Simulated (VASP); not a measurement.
# CSO: band edges, masses and strain, part 8 of 11

Wanted: where the band edges of CSO lie, how heavy the carriers are and how strain moves the gap. The start is a computed cell from the Materials Project.

VASP 6.6.1, plane waves and PAW; the level of theory is named at each step.

So far. Step 12 (Bands of the strained cell, strain hydrostatic 0.5 %): The path shows an indirect gap of 4.92 eV (valence top at M, conduction bottom between Γ and Y). The least direct gap is 5.00 eV. Step 14 (Bands of the strained cell, strain along x -0.5 %): On this path the gap is indirect, 4.90 eV, with the valence top at M and the conduction bottom between Γ and Y. The least direct gap is 4.97 eV.

## Step 16: Bands of the strained cell, strain along x 0.5 %

Level of this step: PBEsol; plane waves and PAW (C, S, O) (VASP).

INCAR

```
SYSTEM = CSO
PREC = Accurate
ENCUT = 520
EDIFF = 1E-06
NELM = 100
ISMEAR = 0
SIGMA = 0.02
LREAL = .FALSE.
ALGO = Normal
GGA = PS
NBANDS = 21
LORBIT = 11
LWAVE = .FALSE.
LCHARG = .FALSE.
KPAR = 4
ISIF = 2
```

POSCAR

```
CSO
1.0
    2.6137195800     -3.6278610000      0.0000000000
    2.6137195800      3.6278610000      0.0000000000
   -0.9356449500      0.0000000000      4.1416230000
C S O
1 1 1
Direct
    0.5802796836      0.5802796836      0.2483586441
    0.3142532009      0.3142532009      0.9968398526
    0.7812781155      0.7812781155      0.4380805032
```

KPOINTS

```
Automatic mesh
0
Gamma
8 8 8
0 0 0
```

KPOINTS_OPT

```
Line mode
16
Line-mode
Reciprocal
  0.00000000   0.00000000   0.00000000 GAMMA
  0.37976474   0.37976474  -0.54645247 Y

  0.37976474   0.37976474  -0.54645247 Y
  0.43829074   0.43829074  -0.47790966 F

  0.43829074   0.43829074  -0.47790966 F
  0.32123874   0.32123874   0.38500472 H

  0.32123874   0.32123874   0.38500472 H
  0.00000000   0.00000000   0.50000000 Z

  0.00000000   0.00000000   0.50000000 Z
  0.50000000  -0.50000000   0.50000000 I

  0.50000000  -0.50000000   0.50000000 I
  0.56170926  -0.43829074   0.47790966 F1

  0.67876126  -0.32123874  -0.38500472 H1
  0.62023526  -0.37976474  -0.45354753 Y1

  0.62023526  -0.37976474  -0.45354753 Y1
  0.50000000  -0.50000000   0.00000000 X

  0.50000000  -0.50000000   0.00000000 X
  0.00000000   0.00000000   0.00000000 GAMMA

  0.00000000   0.00000000   0.00000000 GAMMA
  0.50000000   0.00000000  -0.50000000 N

  0.50000000   0.00000000   0.00000000 M
  0.00000000   0.00000000   0.00000000 GAMMA
```

The projector-augmented-wave data sets are C, S and O (PBE family, release 64).

The run is started by

```sh
$ mpirun -np 4 vasp_std
```

Log:

```text
[... set-up lines as in an earlier step ...]
 entering main loop
       N       E                     dE             d eps       ncg     rms          rms(c)
DAV:   1     0.733117987402E+02    0.73312E+02   -0.66412E+03  6300   0.632E+02
DAV:   2    -0.160384452805E+02   -0.89350E+02   -0.83984E+02  8176   0.155E+02
DAV:   3    -0.217314132188E+02   -0.56930E+01   -0.56330E+01  7821   0.388E+01
DAV:   4    -0.217840074389E+02   -0.52594E-01   -0.52575E-01  7904   0.443E+00
[...]
DAV:  12    -0.205715521726E+02   -0.61791E-04   -0.34691E-05  7286   0.339E-02    0.119E-02
DAV:  13    -0.205715610849E+02   -0.89122E-05   -0.75091E-06  7952   0.143E-02    0.711E-03
DAV:  14    -0.205715616196E+02   -0.53476E-06   -0.32715E-07  6354   0.394E-03
   1 F= -.20571562E+02 E0= -.20571562E+02  d E =-.214484E-17
 Start KPOINTS_OPT (optional k-point list driver)
k-point batch [1-150\176]
       N       E                     dE             ncg
DAV:   1    -0.980199333010E+04   -0.74704E+05     6300
DAV:   2    -0.221924690836E+05   -0.12390E+05     8402
DAV:   3    -0.229917288757E+05   -0.79926E+03     7758
DAV:   4    -0.229989053707E+05   -0.71765E+01     7804
DAV:   5    -0.229990012587E+05   -0.95888E-01     7981
DAV:   6    -0.229990031606E+05   -0.19019E-02     8082
DAV:   7    -0.229990032061E+05   -0.45415E-04     7931
DAV:   8    -0.229990032071E+05   -0.10010E-05     5131
DAV:   9    -0.229990032072E+05   -0.15939E-06     5168
k-point batch [151-176\176]
       N       E                     dE             ncg
DAV:   1     0.531683427135E+05   -0.84176E+04     1092
DAV:   2     0.508847330414E+05   -0.22836E+04     1398
DAV:   3     0.507323753284E+05   -0.15236E+03     1358
DAV:   4     0.507309557237E+05   -0.14196E+01     1311
DAV:   5     0.507309372239E+05   -0.18500E-01     1427
DAV:   6     0.507309368677E+05   -0.35616E-03     1397
DAV:   7     0.507309368594E+05   -0.82738E-05     1406
DAV:   8     0.507309368593E+05   -0.18039E-06      892
```

The job ended after 41 s (4 MPI ranks of Intel Xeon 6975P-C (Granite Rapids), shared host; peak memory 1.8 GiB; 2.1 min of CPU time).

OUTCAR, selected parts (step 16):

```text
  Total        0.0148003     -0.1098941     -0.0647244      0.0000000      0.0000000     -0.0231865
  in kB        0.3019063     -2.2416863     -1.3202866      0.0000000      0.0000000     -0.4729725
  external PRESSURE =      -1.0866888 kB  Pullay stress =       0.0000000 kB

 POSITION                                       TOTAL-FORCE (eV/Angst)
 -----------------------------------------------------------------------------------
      2.80100      0.00000      1.02861         0.000225      0.000000      0.000673
      0.71005      0.00000      4.12853         0.000395      0.000000     -0.001369
      3.67420      0.00000      1.81436        -0.000620      0.000000      0.000696
 -----------------------------------------------------------------------------------
    total drift:                               -0.000625      0.000000     -0.000500

  FREE ENERGIE OF THE ION-ELECTRON SYSTEM (eV)
  ---------------------------------------------------
  free  energy   TOTEN  =       -20.5715616196 eV

  energy  without entropy=      -20.5715616196  energy(sigma->0) =      -20.57156162

[... 2 parts as in an earlier step ...]

[... 1 further part left out ...]
[key lines of the parts left out:]
E-fermi :  -2.7210
```

Electronic bands along the path, in eV, zero at the valence-band top; v1 is the highest filled band, c1 the lowest empty one:

| point | v4 | v3 | v2 | v1 | c1 | c2 | c3 | c4 |
| --- | --- | --- | --- | --- | --- | --- | --- | --- |
| Γ | -4.12 | -3.94 | -0.16 | -0.06 | 4.97 | 5.01 | 5.61 | 8.52 |
| Y | -4.40 | -4.19 | -0.32 | -0.29 | 5.34 | 5.48 | 7.41 | 9.17 |
| F | -4.41 | -4.36 | -0.44 | -0.42 | 5.58 | 5.72 | 7.77 | 9.16 |
| H | -4.39 | -4.04 | -0.19 | -0.12 | 5.14 | 5.25 | 7.20 | 9.22 |
| Z | -4.23 | -4.17 | -0.48 | -0.01 | 5.22 | 5.66 | 7.94 | 8.52 |
| I | -4.42 | -4.35 | -0.50 | -0.44 | 5.62 | 5.78 | 7.82 | 9.12 |
| F1 | -4.41 | -4.36 | -0.44 | -0.42 | 5.58 | 5.72 | 7.77 | 9.16 |
| jump to H1 | -4.39 | -4.04 | -0.19 | -0.12 | 5.14 | 5.25 | 7.20 | 9.22 |
| Y1 | -4.40 | -4.19 | -0.32 | -0.29 | 5.34 | 5.48 | 7.41 | 9.17 |
| X | -4.16 | -3.98 | -0.20 | -0.17 | 4.95 | 5.24 | 7.09 | 9.14 |
| Γ | -4.12 | -3.94 | -0.16 | -0.06 | 4.97 | 5.01 | 5.61 | 8.52 |
| N | -4.27 | -4.05 | -0.15 | -0.06 | 5.03 | 5.29 | 7.18 | 8.63 |
| jump to M | -4.28 | -4.15 | -0.39 | 0.00 | 5.14 | 5.48 | 7.95 | 8.63 |
| Γ | -4.12 | -3.94 | -0.16 | -0.06 | 4.97 | 5.01 | 5.61 | 8.52 |

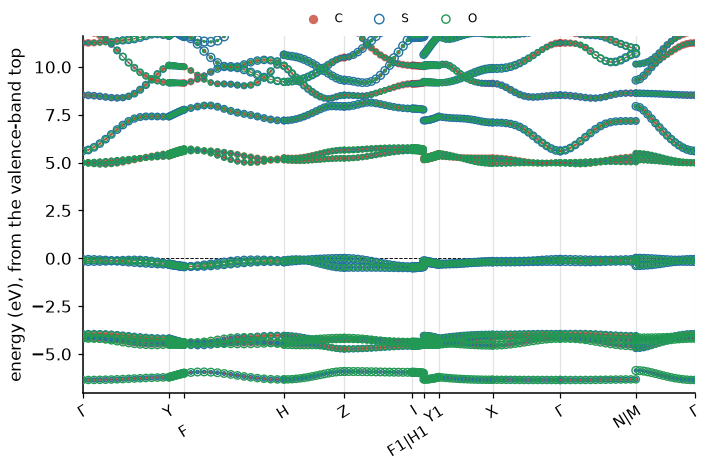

Electronic bands along the path; dots are coloured as in the legend, and their area grows with the weight.

On this path the gap is indirect, 4.91 eV, with the valence top at M and the conduction bottom between Γ and Y. The least direct gap is 5.00 eV.

## Step 17: Strained cell, atoms relaxed

Changes to INCAR since step 16:

```diff
@@ -10,3 +10,3 @@
 GGA = PS
-NBANDS = 21
+NBANDS = 14
 LORBIT = 11
@@ -15,2 +15,5 @@
 KPAR = 4
+IBRION = 2
+NSW = 30
 ISIF = 2
+EDIFFG = -0.003
```

POSCAR

```
CSO
1.0
    2.6007160000     -3.6097216950      0.0000000000
    2.6007160000      3.6097216950      0.0000000000
   -0.9309900000      0.0000000000      4.1416230000
C S O
1 1 1
Direct
    0.5803402995      0.5803402995      0.2484106748
    0.3135718326      0.3135718326      0.9962053842
    0.7818988679      0.7818988679      0.4386629410
```

KPOINTS is that of step 16.

The run is started by

```sh
$ mpirun -np 4 vasp_std
```

Log:

```text
[... set-up lines as in an earlier step ...]
 entering main loop
       N       E                     dE             d eps       ncg     rms          rms(c)
DAV:   1     0.846629727456E+02    0.84663E+02   -0.70003E+03  4200   0.947E+02
DAV:   2    -0.144356481309E+02   -0.99099E+02   -0.93493E+02  5918   0.203E+02
DAV:   3    -0.216993823588E+02   -0.72637E+01   -0.72206E+01  5028   0.610E+01
DAV:   4    -0.217813373963E+02   -0.81955E-01   -0.81923E-01  5142   0.774E+00
[...]
DAV:  12    -0.205715358402E+02   -0.59956E-04   -0.40126E-05  4752   0.521E-02    0.102E-02
DAV:  13    -0.205715465796E+02   -0.10739E-04   -0.95307E-06  5250   0.217E-02    0.405E-03
DAV:  14    -0.205715468931E+02   -0.31348E-06   -0.22823E-07  3912   0.494E-03
   1 F= -.20571547E+02 E0= -.20571547E+02  d E =-.205715E+02
[...]
2 F= -.20571546E+02 E0= -.20571546E+02  d E =0.134881E-05
[...]
3 F= -.20571547E+02 E0= -.20571547E+02  d E =-.359819E-06
[...]
4 F= -.20571547E+02 E0= -.20571547E+02  d E =0.264911E-06
[...]
5 F= -.20571547E+02 E0= -.20571547E+02  d E =-.434276E-07
[...]
reached required accuracy - stopping structural energy minimisation
```

Elapsed: 31 s, on 4 MPI ranks; peak memory 1.2 GiB.

From OUTCAR (step 17):

```text
  Total        0.0280190     -0.1115235     -0.0562693      0.0000000      0.0000000     -0.0181492
  in kB        0.5772923     -2.2977867     -1.1593503      0.0000000      0.0000000     -0.3739401
  external PRESSURE =      -0.9599482 kB  Pullay stress =       0.0000000 kB

 POSITION                                       TOTAL-FORCE (eV/Angst)
 -----------------------------------------------------------------------------------
      2.78731      0.00000      1.02884        -0.001106      0.000000      0.000013
      0.70364      0.00000      4.12592         0.000293      0.000000     -0.001754
      3.65855      0.00000      1.81675         0.000813      0.000000      0.001740
 -----------------------------------------------------------------------------------
    total drift:                                0.000339     -0.000000     -0.000231

  FREE ENERGIE OF THE ION-ELECTRON SYSTEM (eV)
  ---------------------------------------------------
  free  energy   TOTEN  =       -20.5715472963 eV

  energy  without entropy=      -20.5715472963  energy(sigma->0) =      -20.57154730

[... 2 parts as in an earlier step ...]

[... 2 further parts left out ...]
[key lines of the parts left out:]
E-fermi :  -2.6600
```

## Step 18: Bands of the strained cell

Changes to INCAR since step 17:

```diff
@@ -10,3 +10,3 @@
 GGA = PS
-NBANDS = 14
+NBANDS = 21
 LORBIT = 11
@@ -15,5 +15,2 @@
 KPAR = 4
-IBRION = 2
-NSW = 30
 ISIF = 2
-EDIFFG = -0.003
```

POSCAR

```
CSO
1.0
    2.6007160000     -3.6097216950      0.0000000000
    2.6007160000      3.6097216950      0.0000000000
   -0.9309900000      0.0000000000      4.1416230000
C S O
1 1 1
Direct
    0.5803358613      0.5803358613      0.2484138606
    0.3135878567      0.3135878567      0.9962093210
    0.7818872820      0.7818872820      0.4386558184
```

KPOINTS is that of step 17.

KPOINTS_OPT

```
Line mode
16
Line-mode
Reciprocal
  0.00000000   0.00000000   0.00000000 GAMMA
  0.37977123   0.37977123  -0.54645479 Y

  0.37977123   0.37977123  -0.54645479 Y
  0.43771633   0.43771633  -0.47770404 F

  0.43771633   0.43771633  -0.47770404 F
  0.32182613   0.32182613   0.38479445 H

  0.32182613   0.32182613   0.38479445 H
  0.00000000   0.00000000   0.50000000 Z

  0.00000000   0.00000000   0.50000000 Z
  0.50000000  -0.50000000   0.50000000 I

  0.50000000  -0.50000000   0.50000000 I
  0.56228367  -0.43771633   0.47770404 F1

  0.67817387  -0.32182613  -0.38479445 H1
  0.62022877  -0.37977123  -0.45354521 Y1

  0.62022877  -0.37977123  -0.45354521 Y1
  0.50000000  -0.50000000   0.00000000 X

  0.50000000  -0.50000000   0.00000000 X
  0.00000000   0.00000000   0.00000000 GAMMA

  0.00000000   0.00000000   0.00000000 GAMMA
  0.50000000   0.00000000  -0.50000000 N

  0.50000000   0.00000000   0.00000000 M
  0.00000000   0.00000000   0.00000000 GAMMA
```

The run is started by

```sh
$ mpirun -np 4 vasp_std
```

Log:

```text
[... set-up lines as in an earlier step ...]
 entering main loop
       N       E                     dE             d eps       ncg     rms          rms(c)
DAV:   1     0.727560932857E+02    0.72756E+02   -0.65870E+03  6300   0.631E+02
DAV:   2    -0.160989296160E+02   -0.88855E+02   -0.83586E+02  8239   0.155E+02
DAV:   3    -0.217312234721E+02   -0.56323E+01   -0.55743E+01  7793   0.387E+01
DAV:   4    -0.217826153253E+02   -0.51392E-01   -0.51372E-01  7944   0.438E+00
[...]
DAV:  12    -0.205715378301E+02   -0.60462E-04   -0.34038E-05  7286   0.335E-02    0.119E-02
DAV:  13    -0.205715466501E+02   -0.88200E-05   -0.74135E-06  7994   0.142E-02    0.726E-03
DAV:  14    -0.205715471766E+02   -0.52650E-06   -0.32510E-07  6368   0.392E-03
   1 F= -.20571547E+02 E0= -.20571547E+02  d E =-.172360E-24
 Start KPOINTS_OPT (optional k-point list driver)
k-point batch [1-150\176]
       N       E                     dE             ncg
DAV:   1    -0.974462335620E+04   -0.75866E+05     6308
DAV:   2    -0.220937953523E+05   -0.12349E+05     8221
DAV:   3    -0.228870800367E+05   -0.79328E+03     7784
DAV:   4    -0.228942210918E+05   -0.71411E+01     7719
DAV:   5    -0.228943161524E+05   -0.95061E-01     7950
DAV:   6    -0.228943180070E+05   -0.18545E-02     8073
DAV:   7    -0.228943180506E+05   -0.43616E-04     7930
DAV:   8    -0.228943180515E+05   -0.95061E-06     5072
k-point batch [151-176\176]
       N       E                     dE             ncg
DAV:   1     0.532656300402E+05   -0.79901E+04     1092
DAV:   2     0.510547732327E+05   -0.22109E+04     1382
DAV:   3     0.509102529210E+05   -0.14452E+03     1355
DAV:   4     0.509089194704E+05   -0.13335E+01     1308
DAV:   5     0.509089023370E+05   -0.17133E-01     1427
DAV:   6     0.509089020111E+05   -0.32596E-03     1417
DAV:   7     0.509089020036E+05   -0.75038E-05     1430
DAV:   8     0.509089020034E+05   -0.16077E-06      861
```

Elapsed: 38 s, on 4 MPI ranks; peak memory 1.8 GiB.

Parts of OUTCAR (step 18):

```text
  Total        0.0283040     -0.1092831     -0.0555468      0.0000000      0.0000000     -0.0196331
  in kB        0.5831644     -2.2516267     -1.1444650      0.0000000      0.0000000     -0.4045131
  external PRESSURE =      -0.9376424 kB  Pullay stress =       0.0000000 kB

 POSITION                                       TOTAL-FORCE (eV/Angst)
 -----------------------------------------------------------------------------------
      2.78731      0.00000      1.02884        -0.000770      0.000000      0.000271
      0.70364      0.00000      4.12592         0.000342      0.000000     -0.001560
      3.65855      0.00000      1.81675         0.000428      0.000000      0.001289
 -----------------------------------------------------------------------------------
    total drift:                               -0.000415     -0.000000     -0.000528

  FREE ENERGIE OF THE ION-ELECTRON SYSTEM (eV)
  ---------------------------------------------------
  free  energy   TOTEN  =       -20.5715471766 eV

  energy  without entropy=      -20.5715471766  energy(sigma->0) =      -20.57154718

[... 2 parts as in an earlier step ...]

[... 1 further part left out ...]
[key lines of the parts left out:]
E-fermi :  -2.6477
```

The run ends at a pressure of -0.09 GPa, with forces up to 0.0016 eV/Å.

## Step 19: Strained cell, atoms relaxed

Changes to INCAR since step 18:

```diff
@@ -10,3 +10,3 @@
 GGA = PS
-NBANDS = 21
+NBANDS = 14
 LORBIT = 11
@@ -15,2 +15,5 @@
 KPAR = 4
+IBRION = 2
+NSW = 30
 ISIF = 2
+EDIFFG = -0.003
```

POSCAR

```
CSO
1.0
    2.6007160000     -3.6460003050      0.0000000000
    2.6007160000      3.6460003050      0.0000000000
   -0.9309900000      0.0000000000      4.1416230000
C S O
1 1 1
Direct
    0.5803402995      0.5803402995      0.2484106748
    0.3135718326      0.3135718326      0.9962053842
    0.7818988679      0.7818988679      0.4386629410
```

KPOINTS is that of step 18.

The run is started by

```sh
$ mpirun -np 4 vasp_std
```

Log:

```text
[... set-up lines as in an earlier step ...]
 entering main loop
       N       E                     dE             d eps       ncg     rms          rms(c)
DAV:   1     0.879838391961E+02    0.87984E+02   -0.70443E+03  4208   0.946E+02
DAV:   2    -0.139461783531E+02   -0.10193E+03   -0.96027E+02  6044   0.205E+02
DAV:   3    -0.216920990072E+02   -0.77459E+01   -0.76954E+01  4962   0.623E+01
DAV:   4    -0.217818191397E+02   -0.89720E-01   -0.89677E-01  5148   0.806E+00
[...]
DAV:  12    -0.205708603294E+02   -0.61386E-04   -0.40705E-05  4788   0.526E-02    0.102E-02
DAV:  13    -0.205708714104E+02   -0.11081E-04   -0.97741E-06  5208   0.220E-02    0.405E-03
DAV:  14    -0.205708717333E+02   -0.32291E-06   -0.23402E-07  3954   0.497E-03
   1 F= -.20570872E+02 E0= -.20570872E+02  d E =-.205709E+02
[...]
N       E                     dE             d eps       ncg     rms          rms(c)
DAV:   1    -0.205708712107E+02    0.19969E-06   -0.16635E-04  4212   0.104E-01    0.115E-02
DAV:   2    -0.205708712937E+02   -0.83005E-07   -0.46921E-06  5460   0.191E-02
   2 F= -.20570871E+02 E0= -.20570871E+02  d E =0.439597E-06
 trial-energy change:    0.000000  1 .order    0.000001   -0.000001    0.000003
 step:   0.3377(harm=  0.3377)  dis= 0.00006  next Energy=   -20.570872 (dE=-0.233E-06)
[...]
N       E                     dE             d eps       ncg     rms          rms(c)
DAV:   1    -0.205708721621E+02   -0.95136E-06   -0.73771E-05  4212   0.697E-02    0.795E-03
DAV:   2    -0.205708721890E+02   -0.26900E-07   -0.22679E-06  4368   0.132E-02
   3 F= -.20570872E+02 E0= -.20570872E+02  d E =-.455659E-06
[...]
reached required accuracy - stopping structural energy minimisation
```

Elapsed: 24 s, on 4 MPI ranks; peak memory 1.2 GiB; 76 s of CPU time.

From OUTCAR (step 19):

```text
  Total        0.0279825     -0.1142458     -0.0583165      0.0000000      0.0000000     -0.0180832
  in kB        0.5708038     -2.3304554     -1.1895747      0.0000000      0.0000000     -0.3688716
  external PRESSURE =      -0.9830754 kB  Pullay stress =       0.0000000 kB

 POSITION                                       TOTAL-FORCE (eV/Angst)
 -----------------------------------------------------------------------------------
      2.78731      0.00000      1.02883        -0.001944      0.000000     -0.000705
      0.70363      0.00000      4.12593         0.001112      0.000000     -0.000850
      3.65856      0.00000      1.81675         0.000832      0.000000      0.001556
 -----------------------------------------------------------------------------------
    total drift:                                0.000028     -0.000000     -0.000219

  FREE ENERGIE OF THE ION-ELECTRON SYSTEM (eV)
  ---------------------------------------------------
  free  energy   TOTEN  =       -20.5708721890 eV

  energy  without entropy=      -20.5708721890  energy(sigma->0) =      -20.57087219

[... 2 parts as in an earlier step ...]

[... 2 further parts left out ...]
[key lines of the parts left out:]
E-fermi :  -2.7098
```

[end of part 8 of 11]

[Lines on the potential files, build, host, timing and source positions are cut from VASP's logs without a mark.]

[Logs are printed without paths, hosts, clocks, repeated set-up lines and the standing remarks that a program may print on its own settings, such as how far it seeks lower states.]

[Hosts, paths, dates, database ids (printed as entryN), source tags and the programs' standing remarks are cut or masked in the printed files.]

[In band tables of VASP the shares of atoms and orbitals are scaled to a sum of 1 inside the atoms' spheres.]
